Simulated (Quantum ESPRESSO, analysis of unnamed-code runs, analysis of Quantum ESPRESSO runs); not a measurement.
# Si donor on a Ga site in GaAs: local vibrational mode, PBEsol (Quantum ESPRESSO), part 2 of 2

Subject: Si donor on a Ga site in GaAs. Wanted: its local vibrational mode, in one set-up (PBEsol, GBRV 1.5 PBEsol, 32-site cell, PBEsol lattice, k: 2x2x2 shifted). The model is a cell of 32 host atoms with 1 Ga taken out and 1 Si put in. The frequencies come from force constants among the defect atom and its neighbours, with the masses of the isotopes named. A local or semilocal functional is the cheapest first rung.

Quantum ESPRESSO 7.5; PBEsol, GBRV 1.5 PBEsol, 32-site cell, PBEsol lattice, k: 2x2x2 shifted.

So far: Set-up; Relaxation, charge +1.

## (2) Relaxation, charge +1 (continued)

Level of this step: Quantum ESPRESSO plane-wave DFT, PBEsol, GBRV 1.5 PBEsol potentials; relaxation of all atoms of a defect supercell (Quantum ESPRESSO).

The steps of the relaxation:

| step | energy less that of the first step (eV) |
| --- | --- |
| 0 | 0.0000 |
| 1 | -0.0386 |
| 2 | -0.0664 |
| 3 | -0.0844 |
| 4 | -0.0863 |
| 5 | -0.0892 |
| 6 | -0.0931 |
| 7 | -0.0948 |
| 8 | -0.0959 |
| 9 | -0.0963 |
| 10 | -0.0965 |

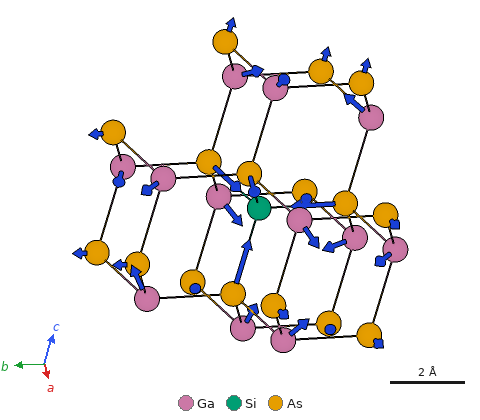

Displacements in the relaxation near the centre, exaggerated; the longest in the cell stands for 0.05 Å.

The atoms that moved most (Å):

| atom | dx | dy | dz | length |
| --- | --- | --- | --- | --- |
| As22 | 0.031 | 0.031 | 0.031 | 0.053 |
| As23 | 0.031 | -0.031 | -0.031 | 0.053 |
| As28 | -0.031 | -0.031 | 0.031 | 0.053 |
| As19 | -0.031 | 0.031 | -0.031 | 0.053 |
| Ga16 | -0.031 | -0.005 | 0.005 | 0.031 |
| Ga12 | -0.005 | -0.031 | 0.005 | 0.031 |
| Ga9 | -0.005 | -0.005 | 0.031 | 0.031 |
| Ga1 | 0.005 | 0.005 | 0.031 | 0.031 |

The relaxed structure:

```
CELL_PARAMETERS angstrom
-5.65435 5.65435 -5.65435
5.65435 5.65435 5.65435
5.65435 -5.65435 -5.65435
ATOMIC_POSITIONS crystal
Ga 0.99770 0.00083 0.99770
Ga 0.99770 0.24770 0.75083
Ga 0.00313 0.50000 0.50230
Ga 0.00313 0.75230 0.25000
Ga 0.25000 0.00000 0.75000
Ga 0.25000 0.25313 0.50230
Si 0.25000 0.50000 0.25000
Ga 0.25000 0.75230 0.00313
Ga 0.49687 0.99917 0.49687
Ga 0.50230 0.25313 0.25000
Ga 0.50230 0.50000 0.00313
Ga 0.49687 0.74687 0.74917
Ga 0.75000 0.00000 0.25000
Ga 0.75083 0.24770 0.99770
Ga 0.75000 0.50000 0.75000
Ga 0.74917 0.74687 0.49687
As 0.99813 0.99821 0.74821
As 0.00008 0.25008 0.50187
As 0.00543 0.50000 0.25000
As 0.00008 0.75187 0.00008
As 0.25000 0.00179 0.49992
As 0.25000 0.25543 0.25000
As 0.25000 0.50000 0.00543
As 0.25000 0.74992 0.75179
As 0.49992 0.00179 0.25000
As 0.50187 0.25008 0.00008
As 0.49992 0.50000 0.75179
As 0.49457 0.74457 0.49457
As 0.74821 0.99821 0.99813
As 0.74821 0.24813 0.74821
As 0.75179 0.50000 0.49992
As 0.75179 0.74992 0.25000
```

Neighbours of Si7 at the end:

| atom | distance (Å) |
| --- | --- |
| As28 | 2.395 |
| As22 | 2.395 |
| As23 | 2.395 |
| As19 | 2.395 |
| Ga1 | 3.992 |
| Ga6 | 3.992 |
| Ga4 | 3.992 |
| Ga10 | 3.992 |
| Ga14 | 3.992 |
| Ga9 | 3.992 |
| Ga8 | 3.992 |
| Ga16 | 3.992 |
| Ga11 | 3.992 |
| Ga3 | 3.992 |
| Ga2 | 3.992 |
| Ga12 | 3.992 |

First to last step the energy falls by 0.096 eV; the largest move, 0.05 Å, is that of As22 and 3 other atoms alike.

## (3) Atom Si7 moved by 0.015 A along x

Force constants come from the forces after small displacements; symmetry gives the rest. One such run is shown.

This step: Quantum ESPRESSO plane-wave DFT, PBEsol, GBRV 1.5 PBEsol potentials; single point of a defect supercell.

pw.in reads:

```
&CONTROL
  calculation = 'scf'
  prefix = 'pwscf'
  outdir = './tmp'
  pseudo_dir = './pseudo'
  tprnfor = .true.
  disk_io = 'low'
/
&SYSTEM
  ibrav = 0
  nat = 32
  ntyp = 3
  ecutwfc = 45
  ecutrho = 360
  nbnd = 188
  occupations = 'smearing'
  smearing = 'fd'
  degauss = 0.00073499
  tot_charge = 1
/
&ELECTRONS
  conv_thr = 1d-10
  electron_maxstep = 100
  mixing_beta = 0.5
/
ATOMIC_SPECIES
Ga    69.7230 ga_pbesol_v1.4.uspp.F.UPF
Si    28.0850 si_pbesol_v1.uspp.F.UPF
As    74.9216 as_pbesol_v1.uspp.F.UPF
CELL_PARAMETERS angstrom
  -5.6543511318    5.6543511318   -5.6543511318
   5.6543511318    5.6543511318    5.6543511318
   5.6543511318   -5.6543511318   -5.6543511318
ATOMIC_POSITIONS crystal
Ga    -0.0023048817    0.0008292422   -0.0023048817
Ga    -0.0023048817    0.2476951183    0.7508292422
[... 1 atom line left out ...]
Ga     0.0031341239    0.7523048817    0.2500000000
[... 1 atom line left out ...]
Ga     0.2500000000    0.2531341239    0.5023048817
Si     0.2500000000    0.5013264121    0.2513264121
Ga     0.2500000000    0.7523048817    0.0031341239
Ga     0.4968658761   -0.0008292422    0.4968658761
[... 1 atom line left out ...]
Ga     0.5023048817    0.5000000000    0.0031341239
Ga     0.4968658761    0.7468658761    0.7491707578
[... 3 atom lines left out ...]
Ga     0.7491707578    0.7468658761    0.4968658761
[... 2 atom lines left out ...]
As     0.0054322489    0.5000000000    0.2500000000
[... 2 atom lines left out ...]
As     0.2500000000    0.2554322489    0.2500000000
As     0.2500000000    0.5000000000    0.0054322489
[... 4 atom lines left out ...]
As     0.4945677511    0.7445677511    0.4945677511
[... 3 atom lines left out ...]
As     0.7517926183    0.7499211828    0.2500000000
K_POINTS automatic
2 2 2 1 1 1
```

On the command line:

```sh
$ OMP_NUM_THREADS=1 pw.x -in pw.in > pw.out
```

Output:

```text
[banner, memory and clock lines left out]
          URL

     Message from routine setup:
     using ibrav=0 with symmetry is DISCOURAGED, use correct ibrav instead

     G-vector sticks info

     bravais-lattice index     =            0
     lattice parameter (alat)  =      18.5073  a.u.
     unit-cell volume          =    4879.8325 (a.u.)^3
     number of atoms/cell      =           32
     number of atomic types    =            3
     number of electrons       =       368.00
     number of Kohn-Sham states=          188
     kinetic-energy cutoff     =      45.0000  Ry
     charge density cutoff     =     360.0000  Ry
     scf convergence threshold =      1.0E-10
     mixing beta               =       0.5000
     number of iterations used =            8  plain     mixing
     Exchange-correlation= SLA  PW   PSX  PSC
                           (   1   4  10   8   0   0   0)

     celldm(1)=  18.507266  celldm(2)=   0.000000  celldm(3)=   0.000000
     celldm(4)=   0.000000  celldm(5)=   0.000000  celldm(6)=   0.000000

     crystal axes: (cart. coord. in units of alat)
               a(1) = (  -0.577350   0.577350  -0.577350 )
               a(2) = (   0.577350   0.577350   0.577350 )
               a(3) = (   0.577350  -0.577350  -0.577350 )

     reciprocal axes: (cart. coord. in units 2 pi/alat)
               b(1) = (  0.000000  0.866025 -0.866025 )
               b(2) = (  0.866025  0.866025 -0.000000 )
               b(3) = (  0.866025  0.000000 -0.866025 )

     PseudoPot. # 1 for Ga read from file:
     ga_pbesol_v1.4.uspp.F.UPF
     Pseudo is Ultrasoft + core correction, Zval = 19.0
     Generated by new atomic code, or converted to UPF format
     Using radial grid of  871 points,  6 beta functions with:
                l(1) =   0
                l(2) =   0
                l(3) =   1
                l(4) =   1
                l(5) =   2
                l(6) =   2
     Q(r) pseudized with  8 coefficients,  rinner =    1.250   1.250   1.250
                                                       1.250   1.250

     PseudoPot. # 2 for Si read from file:
     si_pbesol_v1.uspp.F.UPF
     Pseudo is Ultrasoft + core correction, Zval =  4.0
     Generated by new atomic code, or converted to UPF format
     Using radial grid of  899 points,  6 beta functions with:
                l(1) =   0
                l(2) =   0
                l(3) =   1
                l(4) =   1
[...]
Q(r) pseudized with  8 coefficients,  rinner =    0.900   0.900   0.900
                                                       0.900   0.900

     PseudoPot. # 3 for As read from file:
     as_pbesol_v1.uspp.F.UPF
     Pseudo is Ultrasoft + core correction, Zval =  5.0
     Generated by new atomic code, or converted to UPF format
     Using radial grid of  875 points,  6 beta functions with:
[...]
l(2) =   0
                l(3) =   1
                l(4) =   1
                l(5) =   2
                l(6) =   2
     Q(r) pseudized with  8 coefficients,  rinner =    1.300   1.300   1.300
                                                       1.300   1.300

     atomic species   valence    mass     pseudopotential
     Ga               19.00    69.72300     Ga( 1.00)
     Si                4.00    28.08500     Si( 1.00)
     As                5.00    74.92160     As( 1.00)

      4 Sym. Ops. (no inversion) found ( 3 have fractional translation)

   Cartesian axes

     site n.     atom                  positions (alat units)
         1        Ga     tau(   1) = (   0.0004788   0.0004788   0.0031402  )
         2        Ga     tau(   2) = (   0.5778290  -0.2918153  -0.2891539  )
         3        Ga     tau(   3) = (   0.5768715   0.0004788  -0.0031402  )
         4        Ga     tau(   4) = (   0.5768715   0.2918153   0.2881964  )
         5        Ga     tau(   5) = (   0.2886751  -0.2886751  -0.5773503  )
         6        Ga     tau(   6) = (   0.2918153   0.0004788  -0.2881964  )
         7        Si     tau(   7) = (   0.2902067   0.2886751  -0.0000000  )
         8        Ga     tau(   8) = (   0.2918153   0.5768715   0.2881964  )
         9        Ga     tau(   9) = (  -0.0004788  -0.0004788  -0.5742101  )
        10        Ga     tau(  10) = (   0.0004788   0.2918153  -0.2881964  )
        11        Ga     tau(  11) = (   0.0004788   0.5768715  -0.0031402  )
        12        Ga     tau(  12) = (   0.5768715   0.2855349  -0.2881964  )
        13        Ga     tau(  13) = (  -0.2886751   0.2886751  -0.5773503  )
        14        Ga     tau(  14) = (  -0.2918153   0.5778290  -0.2891539  )
        15        Ga     tau(  15) = (   0.2886751   0.2886751  -0.5773503  )
        16        Ga     tau(  16) = (   0.2855349   0.5768715  -0.2881964  )
        17        As     tau(  17) = (   0.4320232  -0.4340932  -0.4319322  )
        18        As     tau(  18) = (   0.4340932  -0.1453270  -0.1454180  )
        19        As     tau(  19) = (   0.4298764   0.1474739   0.1412013  )
        20        As     tau(  20) = (   0.4340932   0.4340932   0.4340022  )
        21        As     tau(  21) = (   0.1453270  -0.1432571  -0.4319322  )
        22        As     tau(  22) = (   0.1474739   0.1474739  -0.1412013  )
[...]
iteration #  4     ecut=    45.00 Ry     beta= 0.50
     Davidson diagonalization with overlap
     ethr =  2.60E-04,  avg # of iterations =  4.0

     total energy              =   -6875.39108468 Ry
     estimated scf accuracy    <       0.03611117 Ry

     iteration #  5     ecut=    45.00 Ry     beta= 0.50
     Davidson diagonalization with overlap
     ethr =  9.81E-06,  avg # of iterations = 10.0

     total energy              =   -6875.39603433 Ry
     estimated scf accuracy    <       0.03233163 Ry

     iteration #  6     ecut=    45.00 Ry     beta= 0.50
     Davidson diagonalization with overlap
     ethr =  8.79E-06,  avg # of iterations =  2.0

     total energy              =   -6875.40330294 Ry
     estimated scf accuracy    <       0.00042751 Ry

     iteration #  7     ecut=    45.00 Ry     beta= 0.50
     Davidson diagonalization with overlap
     ethr =  1.16E-07,  avg # of iterations =  5.7

     total energy              =   -6875.40351454 Ry
     estimated scf accuracy    <       0.00025898 Ry

     iteration #  8     ecut=    45.00 Ry     beta= 0.50
     Davidson diagonalization with overlap
     ethr =  7.04E-08,  avg # of iterations =  2.7

     total energy              =   -6875.40357964 Ry
     estimated scf accuracy    <       0.00005417 Ry

     iteration #  9     ecut=    45.00 Ry     beta= 0.50
     Davidson diagonalization with overlap
     ethr =  1.47E-08,  avg # of iterations =  3.7

     total energy              =   -6875.40358210 Ry
     estimated scf accuracy    <       0.00002154 Ry

     iteration # 10     ecut=    45.00 Ry     beta= 0.50
     Davidson diagonalization with overlap
     ethr =  5.85E-09,  avg # of iterations =  2.7

     total energy              =   -6875.40358585 Ry
     estimated scf accuracy    <       0.00000189 Ry

     iteration # 11     ecut=    45.00 Ry     beta= 0.50
     Davidson diagonalization with overlap
     ethr =  5.14E-10,  avg # of iterations =  4.0

     total energy              =   -6875.40358679 Ry
     estimated scf accuracy    <       0.00000008 Ry

     iteration # 12     ecut=    45.00 Ry     beta= 0.50
     Davidson diagonalization with overlap
     ethr =  2.21E-11,  avg # of iterations =  5.0

     total energy              =   -6875.40358678 Ry
     estimated scf accuracy    <       0.00000011 Ry

     iteration # 13     ecut=    45.00 Ry     beta= 0.50
     Davidson diagonalization with overlap
     ethr =  2.21E-11,  avg # of iterations =  2.0

     total energy              =   -6875.40358680 Ry
     estimated scf accuracy    <          4.6E-09 Ry

     iteration # 14     ecut=    45.00 Ry     beta= 0.50
     Davidson diagonalization with overlap
     ethr =  1.25E-12,  avg # of iterations =  5.0

     total energy              =   -6875.40358680 Ry
     estimated scf accuracy    <          1.1E-10 Ry

     iteration # 15     ecut=    45.00 Ry     beta= 0.50
     Davidson diagonalization with overlap
     ethr =  1.00E-13,  avg # of iterations =  5.0

     End of self-consistent calculation

          k = 0.4330 0.4330-0.4330 ( 24868 PWs)   bands (ev):

   -87.0604 -87.0604 -87.0577 -87.0577 -87.0576 -87.0576 -87.0547 -87.0546
   -87.0546 -87.0545 -87.0519 -87.0519 -87.0518 -87.0518 -87.0495 -87.0495
   -87.0494 -87.0494 -87.0476 -87.0476 -87.0468 -87.0468 -87.0467 -87.0467
   -87.0452 -87.0452 -87.0452 -87.0451 -87.0444 -87.0444 -87.0426 -87.0425
   -87.0425 -87.0425 -87.0401 -87.0401 -87.0272 -87.0272 -87.0272 -87.0239
   -87.0238 -87.0238 -87.0238 -87.0238 -87.0237  -7.7523  -7.7506  -7.7501
    -7.7499  -7.7494  -7.7481  -7.7480  -7.7478  -7.7469  -7.7293  -7.7274
    -7.7257  -7.6984  -7.6897  -7.6890  -7.6884  -7.6444  -7.6441  -7.6437
    -7.6427  -7.6426  -7.6412  -7.6408  -7.6406  -7.6289  -7.6287  -7.6284
    -7.6279  -7.6274  -7.6272  -7.6267  -7.6261  -7.6252  -7.6248  -7.6231
[...]
8.2010   8.3584   8.3636   8.3689

          k = 0.0000 0.4330 0.0000 ( 24879 PWs)   bands (ev):

[...]
8.3267   8.7737   8.9933   9.0708

          k = 0.4330 0.0000 0.0000 ( 24879 PWs)   bands (ev):

[...]
0.8060   0.8068   1.0947   2.1848   2.2692   2.2808   2.3992   3.0857
     3.0867   3.0920   3.2436   3.6845   3.8843   3.8890   3.8986   4.3672
     4.3735   4.3850   4.6457   4.6640   4.6658   4.6674   4.6799   4.7113
     4.7121   4.7356   4.7357   4.7480   4.7754   4.9762   5.6175   5.6363
     5.6465   5.7522   5.8262   5.8325   5.8773   5.9071   6.3559   6.3567
     8.3267   8.7740   8.9937   9.0679

     the Fermi energy is     7.6656 ev

!    total energy              =   -6875.40358680 Ry
     estimated scf accuracy    <          4.2E-11 Ry
     smearing contrib. (-TS)   =       0.00000000 Ry
     internal energy E=F+TS    =   -6875.40358680 Ry

     The total energy is F=E-TS. E is the sum of the following terms:
     one-electron contribution =   -6212.77776540 Ry
     hartree contribution      =    3225.39771400 Ry
     xc contribution           =   -1224.33934353 Ry
     ewald contribution        =   -2663.68419188 Ry

     convergence has been achieved in  15 iterations

     Forces acting on atoms (cartesian axes, Ry/au):

     atom    1 type  1   force =    -0.00009639   -0.00022645    0.00014810
     atom    2 type  1   force =    -0.00009639   -0.00014810    0.00022645
     atom    3 type  1   force =     0.00051363   -0.00037859   -0.00030615
     atom    4 type  1   force =     0.00051363    0.00030615    0.00037859
     atom    5 type  1   force =    -0.00027153    0.00000000    0.00000000
     atom    6 type  1   force =    -0.00013460   -0.00016025   -0.00016025
     atom    7 type  2   force =    -0.00691016   -0.00000000   -0.00000000
     atom    8 type  1   force =    -0.00013460    0.00016025    0.00016025
     atom    9 type  1   force =     0.00051363    0.00037859    0.00030615
     atom   10 type  1   force =    -0.00009639    0.00014810   -0.00022645
[...]
atom   28 type  3   force =     0.00171978    0.00107479   -0.00107479
     atom   29 type  3   force =    -0.00004271   -0.00015534    0.00002961
     atom   30 type  3   force =    -0.00004271   -0.00002961    0.00015534
     atom   31 type  3   force =    -0.00004271    0.00002961   -0.00015534
     atom   32 type  3   force =    -0.00004271    0.00015534   -0.00002961

     Total force =     0.008512     Total SCF correction =     0.000023
```

## (4) Local vibrational modes

Analysis of the runs above: force constants by central differences of Quantum ESPRESSO plane-wave DFT, PBEsol, GBRV 1.5 PBEsol potentials forces among the atoms nearest to a defect, the others at rest.

The modes with the largest weight on the probed atoms (the light atom of a pair), for the masses of each isotope. Modes of the displaced atoms (local only where they lie over the host's phonons):

| isotopes | mode (cm⁻¹) | share of the defect atoms |
| --- | --- | --- |
| n | 369.5 | 0.821 |
| n | 369.5 | 0.821 |
| n | 369.5 | 0.821 |

## (5) Outcome

```json
{"distance from the defect atom to its nearest neighbour": "2.395 Å", "threefold local mode of 28Si": "369 cm⁻¹"}
```

**Reading.** Threefold local mode of 28Si: computed 369 cm⁻¹, measured 384 cm⁻¹; 15 cm⁻¹ (4 %) below the measurement. Only the named neighbours move, so modes near the host's band are approximate.

[Logs are printed without paths, hosts, clocks, repeated set-up lines and the standing remarks that a program may print on its own settings, such as how far it seeks lower states.]

[Hosts, paths, dates, database ids (printed as entryN), source tags and the programs' standing remarks are cut or masked in the printed files.]

[For some hosts the program warned that the k-mesh of the response run may be too coarse for force constants and the static dielectric constant; such warnings are not shown here.]
